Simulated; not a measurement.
# Geometry relaxation of Al (part 1 of 2)

System: Al (P6₃/mmc, 4 atoms in the cell).
Method: DFT PBE+D3(BJ), scalar-relativistic, plane waves, PAW, no spin polarisation.

The structure derives from a Materials Project entry. It belongs to a series of runs on one base structure; here: relaxed at 7 GPa. Figures and captions count atoms from 1; the log counts them from 0 in places.

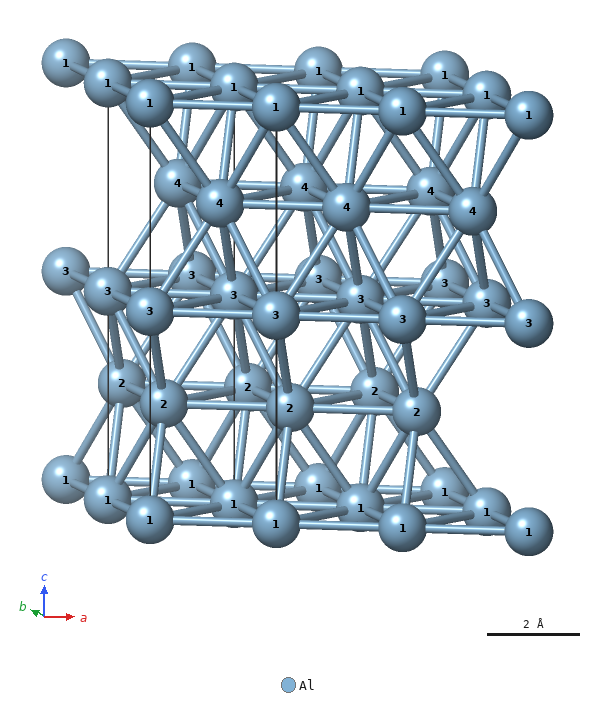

Fig. 1: The input geometry (ball-and-stick view of the cell of the calculation, repeated 3 × 2 × 1, seen slightly off an axis; atoms are numbered from 1 in the order of the input). Near neighbours in the crystal (not all of them lie inside the picture): Al has 12 Al at 2.82 to 2.83 Å.

**The input**
```yaml
crystal:
  lattice:
    - [2.8150137451, 0.0, 0.0]
    - [-1.4075068725, 2.4378734153, 0.0]
    - [0.0, 0.0, 9.2491003183]
  atoms:
    - { symbol: Al, position: [0.0, 0.0, 0.0] }
    - { symbol: Al, position: [0.3333333333, 0.6666666667, 0.25] }
    - { symbol: Al, position: [0.0, 0.0, 0.5] }
    - { symbol: Al, position: [0.6666666667, 0.3333333333, 0.75] }
basis:
  ecutwfc: 420
kpoints:
  mp_grid: { grid: [18, 18, 6] }
hamiltonian:
  xc: pbe
  dispersion: d3bj
scf:
  occupations: { method: fermi_dirac, width: 0.15 }
output:
  forces: true
  stress: true
  eigenvalues: true
relax:
  adjacent_minimum: "off"
  f_tol: 0.001
  max_steps: 60
  cell: { stress_tol: 0.02, p_target: 7.0 }
```

Launch command:
```bash
dft run input.yaml --threads 1 --pin off --max-ram 3072MiB --backend cpu --events-out ev --progress --plain --runs-dir out
```

**What the program printed**
```
Engine: dft, x86_64-unknown-linux-gnu
Pseudopotentials: kind: paw
Pseudopotential: Al, paw, valence charge 3, recommended cutoff 420 eV (normal), Al.paw
Functional definition: PBE
  parameter kappa = 0.804
  parameter beta = 0.06672455060314922
  exchange = pbe_x(kappa = kappa, mu = beta*pi^2/3)
  correlation = pbe_c(beta = beta)
Crystal: 4 atoms, lattice volume = 63.473 Å³
Basis set: ecut = 420 eV, 1243 PW (Γ), exchange–correlation on 40×40×128 points (8 copies of the dense FFT grid, shifted against one another)
Bands: 10, of which v1, the nominal top of the filled ones, is band 6 counted from 1 (5 counted from 0)
Symmetry: 24 space group operations
Space group: P63/mmc (ITA 194), of the structure as read, at distance tolerance 4.0e-5 Å
k-points: 148 of 1944
Non-local potential: Al, projectors of the file, l = 0: 2, l = 1: 2, l = 2: 1
PAW form: soft (Blöchl's): semilocal exchange-correlation on the pseudo side does not see the compensation charge
PAW one-centre angular grid: Al, 110 points (default); XC on 64 Gauss nodes
Initial density: superposition of atomic densities (neutral atoms: chi_scale 0, normalization atom), corrected by the library's trained network
Initial wavefunctions: pseudopotential atomic-orbital guess
Functional: x = pbe(κ = 0.804, μ = 0.2195149727645171), c = pbe(β = 0.06672455060314922)
SCF iter   1: F=—  HF=-2151.389165 eV  |F-HF|=—  |Δ(HF+E_count)|=         —  Δρ=1.27e-3  dr2=1.19e-3  ethr=1.77e-3  ⟨swp⟩=6.8  Hψ=27915  notcnv=0  defer=10
automatic band count: the SCF goes on with 14 bands, as 10 were too few: the levels above may hold too much charge
preconditioner: auto → none  [metal: Δε(μ)=0.048 eV  Ē_g=9.141 eV  σ=0.150 eV  W_gap=0.08  n_scr=6 (ndim 8)  ℏωp=16.1 eV  f_vac=0.000  D(μ)=1.54/eV (n_scr^D=6)  sad-step TF]
SCF iter   2: F=—  HF=-2151.389050 eV  |F-HF|=—  |Δ(HF+E_count)|=   1.15e-4  Δρ=7.90e-4  dr2=4.96e-4  ethr=9.94e-6  ⟨swp⟩=1.1  Hψ=3297  notcnv=0  defer=7
SCF iter   3: F=—  HF=-2151.388965 eV  |F-HF|=—  |Δ(HF+E_count)|=   8.52e-5  Δρ=8.25e-5  dr2=1.19e-5  ethr=4.14e-6  ⟨swp⟩=2.0  Hψ=2545  notcnv=0  defer=7
SCF iter   4: F=—  HF=-2151.389047 eV  |F-HF|=—  |Δ(HF+E_count)|=   8.19e-5  Δρ=2.80e-5  dr2=3.50e-7  ethr=9.88e-8  ⟨swp⟩=2.1  Hψ=2583  notcnv=0  defer=7
iter 5 did not close the SCF: its close was put off for the readings that it lacked (scf_convergence_deferred on its scf_iter line)
SCF iter   5: F=-2151.389047 eV  HF=-2151.389047 eV  |F-HF|=1.68e-9  |Δ(HF+E_count)|=   2.84e-7  Δρ=3.36e-6  dr2=7.79e-9  ethr=2.92e-9  ⟨swp⟩=2.0  Hψ=2868  notcnv=0  defer=7
SCF iter   6: F=-2151.389047 eV  HF=-2151.389047 eV  |F-HF|=8.49e-10  |Δ(HF+E_count)|=  3.81e-10  Δρ=1.09e-6  dr2=1.39e-9  ethr=6.50e-11  ⟨swp⟩=3.9  Hψ=7666  notcnv=0
SCF 1 converged in 6 iterations: F = -2151.389047 eV  dr2 = 1.39e-9
  greatest PAW one-centre occupation: 0.452 electrons in one spin orbital (limit 2), on the Al atom at site 2 (counted from 0), in its partial waves of l = 0
relax step   1: F+E_penalty+E_count = -2151.38904717 eV  Δ(F+E_penalty+E_count) = +0.000e0 eV  max|allowed force component| = 3.730e-17 eV/Å  Δτ_max = 0.0000 Å  P = -0.001 GPa  Ω = 63.473 Å³  (6 SCF iters, dr2 threshold 1.00e-7 eV, accepted)
Crystal: 4 atoms, lattice volume = 57.641 Å³
Basis set: ecut = 420 eV, 1151 PW (Γ), exchange–correlation on 40×40×128 points (8 copies of the dense FFT grid, shifted against one another)
Bands: 14, of which v1, the nominal top of the filled ones, is band 6 counted from 1 (5 counted from 0)
Initial density: handed on by an earlier stage of this run
Initial wavefunctions: those handed on with the density
iter 1 solved again at ethr=3.59e-5 eV; its pass at ethr=3.10e-3 eV (dr2=4.30e-3 eV) is discarded
SCF iter   1: F=—  HF=-2151.227302 eV  |F-HF|=—  |Δ(HF+E_count)|=         —  Δρ=2.80e-3  dr2=4.30e-3  ethr=3.59e-5  ⟨swp⟩=1.1  Hψ=17060  notcnv=0
preconditioner: auto → none  [metal: Δε(μ)=0.041 eV  Ē_g=9.724 eV  σ=0.150 eV  W_gap=0.07  n_scr=4 (ndim 8)  ℏωp=16.9 eV  f_vac=0.000  D(μ)=1.41/eV (n_scr^D=6)]
SCF iter   2: F=—  HF=-2151.222347 eV  |F-HF|=—  |Δ(HF+E_count)|=   4.95e-3  Δρ=1.38e-3  dr2=1.03e-3  ethr=3.58e-5  ⟨swp⟩=1.0  Hψ=2072  notcnv=0
SCF iter   3: F=—  HF=-2151.220816 eV  |F-HF|=—  |Δ(HF+E_count)|=   1.53e-3  Δρ=5.34e-5  dr2=6.14e-6  ethr=8.59e-6  ⟨swp⟩=1.6  Hψ=2579  notcnv=0
SCF iter   4: F=—  HF=-2151.220948 eV  |F-HF|=—  |Δ(HF+E_count)|=   1.32e-4  Δρ=1.56e-5  dr2=9.98e-8  ethr=3.33e-9  ⟨swp⟩=4.5  Hψ=10174  notcnv=0
iter 5 did not close the SCF: its close was put off for the readings that it lacked (scf_convergence_deferred on its scf_iter line)
SCF iter   5: F=-2151.220948 eV  HF=-2151.220948 eV  |F-HF|=3.83e-9  |Δ(HF+E_count)|=   5.43e-8  Δρ=3.43e-6  dr2=3.13e-9  ethr=8.32e-10  ⟨swp⟩=1.6  Hψ=2524  notcnv=0
SCF iter   6: F=-2151.220948 eV  HF=-2151.220948 eV  |F-HF|=8.64e-12  |Δ(HF+E_count)|=   3.87e-9  Δρ=2.01e-7  dr2=1.34e-11  ethr=2.61e-11  ⟨swp⟩=1.0  Hψ=4970  notcnv=0
SCF 2 converged in 6 iterations: F = -2151.220948 eV  dr2 = 1.34e-11
  greatest PAW one-centre occupation: 0.456 electrons in one spin orbital (limit 2), on the Al atom at site 2 (counted from 0), in its partial waves of l = 0
relax step   2: F+E_penalty+E_count = -2151.22094776 eV  Δ(F+E_penalty+E_count) = +1.681e-1 eV  max|allowed force component| = 8.095e-18 eV/Å  Δτ_max = 0.0000 Å  P = +10.241 GPa  Ω = 57.641 Å³  energy of the carried Pulay correction = +2.907e-3 eV  (6 SCF iters, dr2 threshold 4.00e-7 eV, accepted)
Crystal: 4 atoms, lattice volume = 59.367 Å³
Basis set: ecut = 420 eV, 1165 PW (Γ), exchange–correlation on 40×40×128 points (8 copies of the dense FFT grid, shifted against one another)
iter 1 solved again at ethr=4.03e-6 eV; its pass at ethr=3.10e-3 eV (dr2=4.84e-4 eV) is discarded
SCF iter   1: F=—  HF=-2151.311196 eV  |F-HF|=—  |Δ(HF+E_count)|=         —  Δρ=9.06e-4  dr2=4.73e-4  ethr=4.03e-6  ⟨swp⟩=1.4  Hψ=15809  notcnv=0
preconditioner: auto → none  [metal: Δε(μ)=0.018 eV  Ē_g=9.545 eV  σ=0.150 eV  W_gap=0.03  n_scr=6 (ndim 8)  ℏωp=16.7 eV  f_vac=0.000  D(μ)=1.45/eV (n_scr^D=6)]
SCF iter   2: F=—  HF=-2151.310682 eV  |F-HF|=—  |Δ(HF+E_count)|=   5.14e-4  Δρ=4.43e-4  dr2=1.12e-4  ethr=3.94e-6  ⟨swp⟩=1.0  Hψ=2072  notcnv=0
SCF iter   3: F=—  HF=-2151.310649 eV  |F-HF|=—  |Δ(HF+E_count)|=   3.27e-5  Δρ=1.97e-5  dr2=9.33e-7  ethr=9.34e-7  ⟨swp⟩=1.6  Hψ=2509  notcnv=0
iter 4 did not close the SCF: its close was put off for the readings that it lacked (scf_convergence_deferred on its scf_iter line)
SCF iter   4: F=-2151.310649 eV  HF=-2151.310649 eV  |F-HF|=6.78e-9  |Δ(HF+E_count)|=   3.16e-7  Δρ=4.84e-6  dr2=8.67e-9  ethr=7.77e-9  ⟨swp⟩=2.2  Hψ=2656  notcnv=0
iter 5 did not close the SCF: its close was put off for the readings that it lacked (scf_convergence_deferred on its scf_iter line)
SCF iter   5: F=-2151.310649 eV  HF=-2151.310649 eV  |F-HF|=4.42e-10  |Δ(HF+E_count)|=   7.37e-9  Δρ=1.10e-6  dr2=3.58e-10  ethr=7.23e-11  ⟨swp⟩=2.3  Hψ=2939  notcnv=0
SCF iter   6: F=-2151.310649 eV  HF=-2151.310649 eV  |F-HF|=9.09e-13  |Δ(HF+E_count)|=  4.55e-10  Δρ=5.37e-8  dr2=9.27e-13  ethr=2.98e-12  ⟨swp⟩=1.6  Hψ=6092  notcnv=0
SCF 3 converged in 6 iterations: F = -2151.310649 eV  dr2 = 9.27e-13
  greatest PAW one-centre occupation: 0.454 electrons in one spin orbital (limit 2), on the Al atom at site 2 (counted from 0), in its partial waves of l = 0
relax step   3: F+E_penalty+E_count = -2151.31064890 eV  Δ(F+E_penalty+E_count) = -8.970e-2 eV  max|allowed force component| = 2.761e-17 eV/Å  Δτ_max = 0.0000 Å  P = +6.665 GPa  Ω = 59.367 Å³  energy of the carried Pulay correction = +2.018e-3 eV  (6 SCF iters, dr2 threshold 4.00e-7 eV, accepted)
Crystal: 4 atoms, lattice volume = 59.201 Å³
iter 1 solved again at ethr=2.90e-8 eV; its pass at ethr=3.10e-3 eV (dr2=3.48e-6 eV) is discarded
SCF iter   1: F=—  HF=-2151.303534 eV  |F-HF|=—  |Δ(HF+E_count)|=         —  Δρ=8.42e-5  dr2=4.09e-6  ethr=2.90e-8  ⟨swp⟩=2.1  Hψ=14981  notcnv=0
preconditioner: auto → none  [metal: Δε(μ)=0.022 eV  Ē_g=9.561 eV  σ=0.150 eV  W_gap=0.04  n_scr=6 (ndim 8)  ℏωp=16.7 eV  f_vac=0.000  D(μ)=1.45/eV (n_scr^D=6)]
SCF iter   2: F=—  HF=-2151.303658 eV  |F-HF|=—  |Δ(HF+E_count)|=   1.24e-4  Δρ=4.16e-5  dr2=9.86e-7  ethr=2.90e-8  ⟨swp⟩=1.0  Hψ=2075  notcnv=0
iter 3 did not close the SCF: its close was put off for the readings that it lacked (scf_convergence_deferred on its scf_iter line)
SCF iter   3: F=-2151.303657 eV  HF=-2151.303657 eV  |F-HF|=1.75e-8  |Δ(HF+E_count)|=   1.39e-6  Δρ=2.93e-6  dr2=2.07e-8  ethr=8.21e-9  ⟨swp⟩=1.6  Hψ=2505  notcnv=0
iter 4 did not close the SCF: its close was put off for the readings that it lacked (scf_convergence_deferred on its scf_iter line)
SCF iter   4: F=-2151.303657 eV  HF=-2151.303657 eV  |F-HF|=9.32e-11  |Δ(HF+E_count)|=   6.58e-9  Δρ=5.71e-7  dr2=9.88e-11  ethr=1.72e-10  ⟨swp⟩=2.2  Hψ=2621  notcnv=0
iter 5 did not close the SCF: its close was put off for the readings that it lacked (scf_convergence_deferred on its scf_iter line)
SCF iter   5: F=-2151.303657 eV  HF=-2151.303657 eV  |F-HF|=6.82e-12  |Δ(HF+E_count)|=  9.41e-11  Δρ=1.49e-7  dr2=6.51e-12  ethr=1.00e-12  ⟨swp⟩=2.2  Hψ=2952  notcnv=0
SCF iter   6: F=-2151.303657 eV  HF=-2151.303657 eV  |F-HF|=0.00e0  |Δ(HF+E_count)|=  7.73e-12  Δρ=6.89e-9  dr2=1.34e-14  ethr=1.00e-12  ⟨swp⟩=1.5  Hψ=5328  notcnv=0
SCF 4 converged in 6 iterations: F = -2151.303657 eV  dr2 = 1.34e-14
relax step   4: F+E_penalty+E_count = -2151.30365677 eV  Δ(F+E_penalty+E_count) = +6.992e-3 eV  max|allowed force component| = 2.949e-17 eV/Å  Δτ_max = 0.0000 Å  P = +6.987 GPa  Ω = 59.201 Å³  energy of the carried Pulay correction = +2.102e-3 eV  (6 SCF iters, dr2 threshold 2.99e-7 eV, accepted)
Initial wavefunctions: pseudopotential atomic-orbital guess (no wavefunctions were taken with the density)
iter 1 solved again at ethr=1.32e-8 eV; its pass at ethr=3.10e-3 eV (dr2=1.58e-6 eV) is discarded
SCF iter   1: F=—  HF=-2151.302117 eV  |F-HF|=—  |Δ(HF+E_count)|=         —  Δρ=5.21e-5  dr2=1.47e-7  ethr=1.32e-8  ⟨swp⟩=2.8  Hψ=20712  notcnv=0
SCF iter   2: F=—  HF=-2151.302247 eV  |F-HF|=—  |Δ(HF+E_count)|=   1.30e-4  Δρ=2.62e-5  dr2=3.75e-8  ethr=1.23e-9  ⟨swp⟩=2.0  Hψ=2994  notcnv=0
SCF iter   3: F=—  HF=-2151.302247 eV  |F-HF|=—  |Δ(HF+E_count)|=   3.85e-7  Δρ=1.61e-6  dr2=3.59e-9  ethr=3.12e-10  ⟨swp⟩=2.0  Hψ=2995  notcnv=0
SCF iter   4: F=—  HF=-2151.302247 eV  |F-HF|=—  |Δ(HF+E_count)|=  7.10e-10  Δρ=6.69e-7  dr2=1.84e-10  ethr=2.99e-11  ⟨swp⟩=1.8  Hψ=2527  notcnv=0
iter 5 did not close the SCF: its close was put off for the readings that it lacked (scf_convergence_deferred on its scf_iter line)
SCF iter   5: F=-2151.302247 eV  HF=-2151.302247 eV  |F-HF|=1.36e-12  |Δ(HF+E_count)|=  3.73e-11  Δρ=7.63e-8  dr2=2.10e-12  ethr=1.53e-12  ⟨swp⟩=2.0  Hψ=2970  notcnv=0
SCF iter   6: F=-2151.302247 eV  HF=-2151.302247 eV  |F-HF|=9.09e-13  |Δ(HF+E_count)|=  1.36e-12  Δρ=2.61e-8  dr2=3.82e-13  ethr=1.00e-12  ⟨swp⟩=3.4  Hψ=7322  notcnv=0
SCF 5 converged in 6 iterations: F = -2151.302247 eV  dr2 = 3.82e-13
  greatest PAW one-centre occupation: 0.454 electrons in one spin orbital (limit 2), on the Al atom at site 0 (counted from 0), in its partial waves of l = 0
relax step   5: F+E_penalty+E_count = -2151.30224748 eV  Δ(F+E_penalty+E_count) = +1.409e-3 eV  max|allowed force component| = 2.602e-17 eV/Å  Δτ_max = 0.0000 Å  P = +6.935 GPa  Ω = 59.201 Å³  stress off target by 6.47e-2 GPa  SCF on the basis re-selected at this cell (its energy is not comparable with the rows above)  (6 SCF iters)
basis re-selected at this cell: Δ(F+E_penalty+E_count) = +1.409e-3 eV, ΔP = -0.051 GPa vs the last step (what re-selecting the basis moved, of the pressure what is left beyond the Pulay correction that the steps carried, after the strain that the cell walked since its last selection, with what the two solves' SCF thresholds leave and, on support functions, any second-order correction that the steps lacked; it is no measure of the basis error at this ecutwfc). This SCF's stress stands 6.47e-2 GPa from its target on what of the cell is left free (relax.cell.stress_tol is 2.00e-2 GPa) and its largest allowed force component is 2.60e-17 eV/Å (relax.f_tol is 1.00e-3 eV/Å): not within both, so this SCF does not close the relaxation
Crystal: 4 atoms, lattice volume = 59.168 Å³
iter 1 solved again at ethr=1.12e-9 eV; its pass at ethr=3.10e-3 eV (dr2=1.35e-7 eV) is discarded
```

The PBE+D3(BJ) cell relaxation behind this (4 atoms in its input) took 45 s on one thread of Intel Xeon Platinum 8259CL (Skylake/Cascade Lake), with a peak memory of 0.5 GiB. The host was shared, so the time is rough. The program was a development build.
